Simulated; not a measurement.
**Al₂H₂ (triplet): trial inputs and their diagnosis at scale of all distances = 2.437**

2 inputs are run for Al₂H₂ (triplet) as typed; the log has to tell whether the result can be used and what must change.

Program: an electronic-structure code, Gaussian basis. Level of theory: the settings change from run to run. These are calculated values, not measurements.

15 further runs of the same task are left out: 13 that didn't finish, 2 set aside as unsound or not needed.

### 1 The system

The geometry derives from a PBE0/def2-TZVP stationary point (not a proven minimum). All distances are scaled together.

4 atoms, charge 0, spin multiplicity 3.

Atoms are counted from 1 here; the program's logs count them from 0.

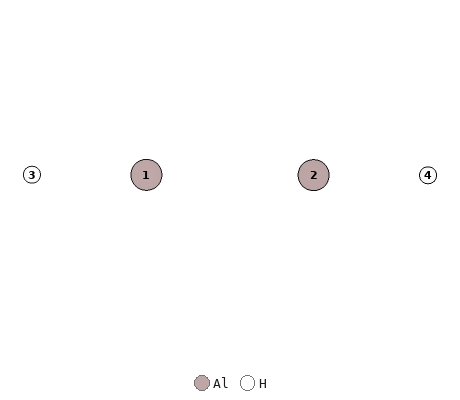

The geometry (aluminium light grey, hydrogen white); atoms are numbered from 1 in the order of the file.

### 2 Try 1

The input, in.yaml:

```yaml
crystal:
  periodic: [false, false, false]
  atoms:
    - {symbol: Al, position_ang: [0.000000, 0.000000, 2.802565]}
    - {symbol: Al, position_ang: [0.000000, 0.000000, -2.802565]}
    - {symbol: H, position_ang: [0.000000, 0.000000, 6.639726]}
    - {symbol: H, position_ang: [0.000000, 0.000000, -6.639726]}
basis:
  gaussian: {orbitals: 6-31G}
magnetization: {spin_polarized: false, initial_magnetization: 2}
correlation: {method: sc_nevpt2, electrons: valence}
output: {forces: true}
```

The run is started by

```sh
$ dft run in.yaml --threads 1 --pin off --events-out ev --progress --plain --max-ram 2393MiB
```

Output:

```text
Error: this correlation method needs an active space: name one as the reference
```

It took 0.03 s on 1 thread of Arm Neoverse V1, shared host.

What is wrong: The run was refused. This method needs an active space and has none. To mend it, add an active_space block.

### 3 Try 2

The input, in.yaml:

```yaml
crystal:
  periodic: [false, false, false]
  atoms:
    - {symbol: Al, position_ang: [0.000000, 0.000000, 2.802565]}
    - {symbol: Al, position_ang: [0.000000, 0.000000, -2.802565]}
    - {symbol: H, position_ang: [0.000000, 0.000000, 6.639726]}
    - {symbol: H, position_ang: [0.000000, 0.000000, -6.639726]}
basis:
  gaussian: {orbitals: def2-SVP}
magnetization: {spin_polarized: false, initial_magnetization: 2}
correlation: {method: sc_nevpt2, electrons: all, active_space: {window: {electrons: 4, orbitals: 4}, states: [{multiplicity: 3, irrep: 12, weights: [1]}]}}
scf: {lower_state_search: off}
```

Same command.

Output:

```text
Functional definition: HF
  name "HF"
  cite "Fock, Z. Phys. 61, 126 (1930) doi:10.1007/BF01340294"
  parent pbe
  exchange = exact_x
  correlation = 0
these checks for a lower state are left out or cut short: stability, starts, cluster_reference, orbital_swaps, neighbouring_geometries, increment
646 factors; integrals over basis functions are off by at most 9.7e-8 eV
mean field evaluation 1: about -13181.2980 eV, gradient 6.3e0 eV
mean field evaluation 2: about -13181.3143 eV, gradient 6.3e0 eV
mean field evaluation 4: about -13182.8677 eV, gradient 3.2e0 eV
mean field evaluation 8: about -13181.1152 eV, gradient 1.1e1 eV
mean field evaluation 16: about -13184.1384 eV, gradient 1.9e-6 eV
mean field -13184.13838007 eV, -484.5081489378 hartree, gradient 2.7e-6 eV, S^2 2.000000; 0 other end points of the search recorded, 0 dependent functions left out
reference -13184.13838007 eV, -484.5081489378 hartree; 15, 13 occupied and 31, 33 virtual orbitals, 646 factors
Error: the irrep 12 is not accepted for these orbitals, which take Ag, B3u, B2u, B1g, B1u, B2g, B3g, Au, or 1 to 8
```

Wall time 0.27 s (1 thread of Arm Neoverse V1, shared host).

What is wrong: The run stopped with an error. The symmetry label isn't in the molecule's group. To mend it, name an irrep that the log lists.

### 4 Summary

| try | level | ended | cause | time |
| --- | --- | --- | --- | --- |
| 1 | 'sc_nevpt2'/6-31G | refused | this method needs an active space and has none | 0.03 s |
| 2 | NEVPT2(4,4)/def2-SVP | stopped by an error | the symmetry label isn't in the molecule's group | 0.27 s |

1 refused, 1 stopped by an error.
